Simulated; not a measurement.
# Ba4NaBi3O12: a single-point run

Wanted: field gradients for Ba4NaBi3O12.

Program: an electronic-structure code. Level of theory: Kohn-Sham DFT, with the functional, basis and potentials that each input names. These are calculated values, not measurements.

## Step 1: The starting structure

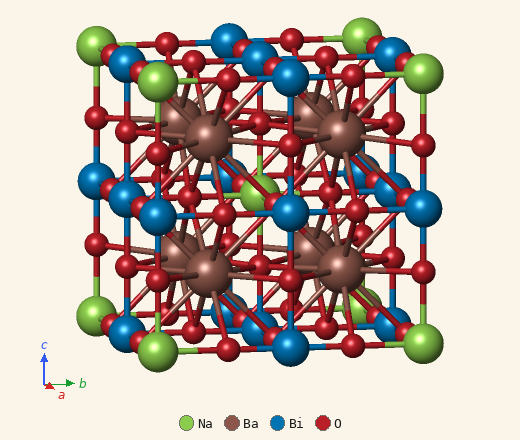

The starting structure, seen slightly off an axis (sodium green, barium brown, bismuth blue, oxygen red). Atoms on the faces are drawn again on the opposite ones. The cell drawn here is the conventional one, which holds 2 of the cells typed in the input.

Structure file:

```
CELL_PARAMETERS angstrom
-4.34966 4.34966 4.34966
4.34966 -4.34966 4.34966
4.34966 4.34966 -4.34966
ATOMIC_POSITIONS crystal
Na 0.00000 0.00000 0.00000
Ba 0.00000 0.50000 0.00000
Ba 0.50000 0.00000 0.00000
Ba 0.50000 0.50000 0.50000
Ba 0.00000 0.00000 0.50000
Bi 0.50000 0.00000 0.50000
Bi 0.50000 0.50000 0.00000
Bi 0.00000 0.50000 0.50000
O 0.73492 0.73492 0.00000
O 0.25000 0.50000 0.75000
O 0.26508 0.00000 0.26508
O 0.50000 0.75000 0.25000
O 0.75000 0.25000 0.50000
O 0.75000 0.50000 0.25000
O 0.00000 0.73492 0.73492
O 0.00000 0.26508 0.26508
O 0.26508 0.26508 0.00000
O 0.25000 0.75000 0.50000
O 0.50000 0.25000 0.75000
O 0.73492 0.00000 0.73492
```

## Step 2: Input and run

input.yaml

```yaml
crystal:
  lattice:
    - [-4.349661, 4.349661, 4.349661]
    - [4.349661, -4.349661, 4.349661]
    - [4.349661, 4.349661, -4.349661]
  atoms:
    - { symbol: Na, position: [0.0, 0.0, 0.0] }
    - { symbol: Ba, position: [0.0, 0.5, 0.0] }
    - { symbol: Ba, position: [0.5, 0.0, 0.0] }
    - { symbol: Ba, position: [0.5, 0.5, 0.5] }
    - { symbol: Ba, position: [0.0, 0.0, 0.5] }
    - { symbol: Bi, position: [0.5, 0.0, 0.5] }
    - { symbol: Bi, position: [0.5, 0.5, 0.0] }
    - { symbol: Bi, position: [0.0, 0.5, 0.5] }
    - { symbol: O, position: [0.734917, 0.734917, 0.0] }
    - { symbol: O, position: [0.25, 0.5, 0.75] }
    - { symbol: O, position: [0.265083, 0.0, 0.265083] }
    - { symbol: O, position: [0.5, 0.75, 0.25] }
    - { symbol: O, position: [0.75, 0.25, 0.5] }
    - { symbol: O, position: [0.75, 0.5, 0.25] }
    - { symbol: O, position: [0.0, 0.734917, 0.734917] }
    - { symbol: O, position: [0.0, 0.265083, 0.265083] }
    - { symbol: O, position: [0.265083, 0.265083, 0.0] }
    - { symbol: O, position: [0.25, 0.75, 0.5] }
    - { symbol: O, position: [0.5, 0.25, 0.75] }
    - { symbol: O, position: [0.734917, 0.0, 0.734917] }
kpoints:
  mp_grid: { grid: [4, 4, 4] }
scf:
  occupations: { method: fermi_dirac, width: 0.02 }
  algorithm: direct_min
hamiltonian:
  xc: r2scan
  pseudopotentials: { kind: nc }
output:
  forces: true
  stress: true
  populations: true
  efg:
    quadrupole_moments_barn: { Na: 0.104, Ba: 0.236, Bi: -0.516, O: -0.02558 }
    contact_densities: true
```

The run is started by

```bash
> dft run input.yaml --threads 1 --pin off --max-ram 2560MiB --backend cpu --events-out ev --progress --plain --runs-dir out
```

Output:

```text
Error: output.efg without hamiltonian.pseudopotentials.kind: paw|paw_fr|all_electron or hamiltonian.pseudopotentials.kind: all_electron — the all-electron EFG reconstruction needs the PAW one-centre densities; drop the efg request, or set kind: paw (paw_fr under spin-orbit coupling) (under a functional that reads the kinetic-energy density, kind: paw is refused in some combinations and carries risks of its own in the rest: see hamiltonian.xc for the refusals and hamiltonian.pseudopotentials.kind for the risks, both in the input reference; kind: paw is refused beside gw.static_remainder)
```

It took 0.04 s on 1 thread of Intel Xeon Platinum 8175M at 2.50GHz (Skylake/Cascade Lake), shared host; peak memory 0.044 GiB.

## Step 3: Reading the log

The program refused the input before any cycle. It says: «output.efg without hamiltonian.pseudopotentials.kind: paw|paw_fr|all_electron or hamiltonian.pseudopotentials.kind: all_electron — the all-electron EFG reconstruction needs the PAW one-centre densities; drop the efg request ...»

What was asked isn't available in this combination.

The cure: choose a set-up that the feature supports.

## Step 4: Results

| quantity | value |
| --- | --- |
| ending | refused |
| cause | not implemented for this set-up |

What this shows: Nothing from this run should be quoted.
